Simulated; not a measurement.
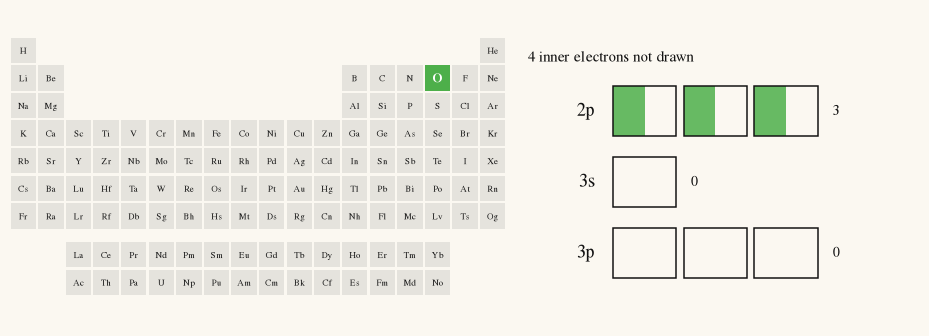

**Figure 1.** Left, the place of oxygen in the periodic table; right, the outer shells as the input fills them: a box for each of the 2l + 1 orbitals, shaded by the share of the shell that is filled, with the electron count at the right.

## O⁺: atomic calculation

System: O⁺ (Z = 8, 7 electrons) in the configuration [He] 2s2 2p3 (high spin).
Method: scalar-relativistic Kohn-Sham, PBE, spin-polarised, spherical densities, point nucleus (the in-house radial solver).

### Input
```
Z 8
configuration [He] 2s2 2p3 3s0 3p0
relativity scalar-relativistic
functional pbe,pbe
spin polarised
nucleus point
c 137.035999084
```

Energies in input and log are in hartree, lengths in bohr.

Hardware: 1 CPU thread, shared host.

Launched within a batch (the task file carries these settings):
```bash
python <driver script> task.json out
```

### Output
```
1s      1   1.0000         -19.60172411
2s      1   1.0000          -1.52778268
2p      1   3.0000          -0.96877678
3s      1   0.0000          -0.23486170
3p      1   0.0000          -0.14906206
1s      2   1.0000         -19.52170729
2s      2   1.0000          -1.31143837
2p      2   0.0000          -0.75705851
3s      2   0.0000          -0.19489290
3p      2   0.0000          -0.12064873
Etot -74.55521591749192
Ekin 74.49570033679367
Encl -173.0055074092582
Eh 31.97378617680164
Exc -8.019195021829036
err 1.6086260939206477e-10
it 14
```

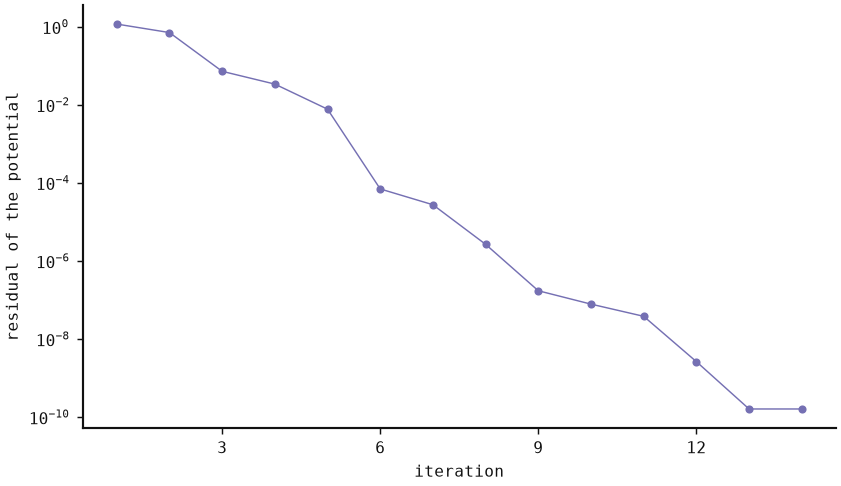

**Figure 2.** Convergence: residual of the potential against the iteration. The residual falls almost steadily, with no more than small rises or pauses. It goes from 1.2 to 1.6×10⁻¹⁰ in 14 steps.

### Slater integrals of the outer shells (hartree)

```
 integral   value
F0(2p,2p)  0.8502
F2(2p,2p)  0.3867
F0(2p,2s)  0.8453
G1(2p,2s)  0.5149
F0(2p,1s)  1.2127
G1(2p,1s)  0.1363
F0(2s,2s)  0.8469
F0(2s,1s)  1.1997
G0(2s,1s)  0.0910
F0(1s,1s)  4.7185
```

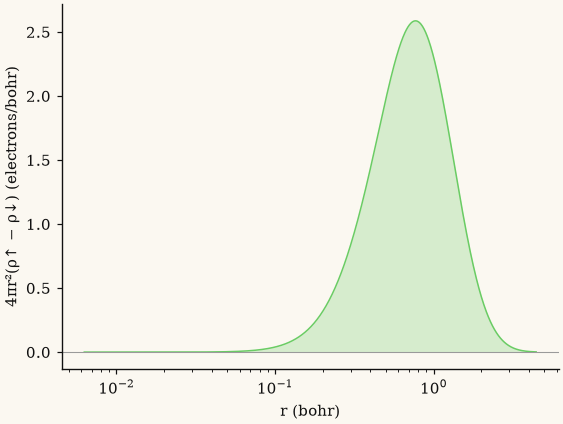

**Figure 3.** The radial spin density. The curve integrates to 3 unpaired electrons, held by 2p (+3). Its largest value, 2.59 electrons/bohr, lies near r = 0.77 bohr. Regions of the opposite sign are negligible.

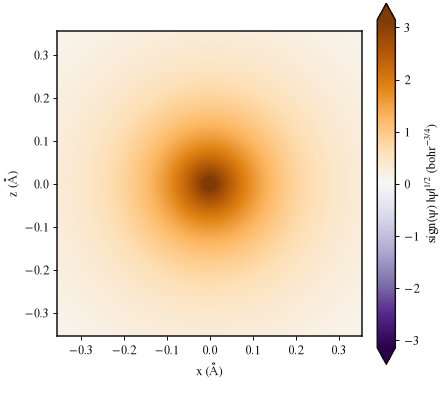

**Figure 4.** The 1s orbital of up spin. The radial function comes from the spherical calculation and is multiplied by a real spherical harmonic; the overall sign is chosen so that the largest lobe of P(r) is positive; at the scalar-relativistic level it is the large component. In the xz plane through the nucleus, the colour gives the signed square root of ψ. (1 bohr = 0.529 Å.) It has no angular node and no radial node. The maximum of P² lies at 0.129 bohr, ⟨r⟩ = 0.200 bohr, 90 % of the charge lies within 0.358 bohr, and the eigenvalue is −533.4 eV, with 1 electron in the shell for this spin.

### Key numbers

- outcome: converged
- total energy: −74.555216 hartree
- kinetic energy: 74.495700 hartree
- electron–nucleus energy: −173.005507 hartree
- Hartree energy: 31.973786 hartree
- exchange–correlation energy: −8.019195 hartree
- radius at density 0.001 e/bohr³: 2.85 bohr
- SCF iterations: 14

The run behind this took 0.08 s of wall time on one thread (processor not recorded).
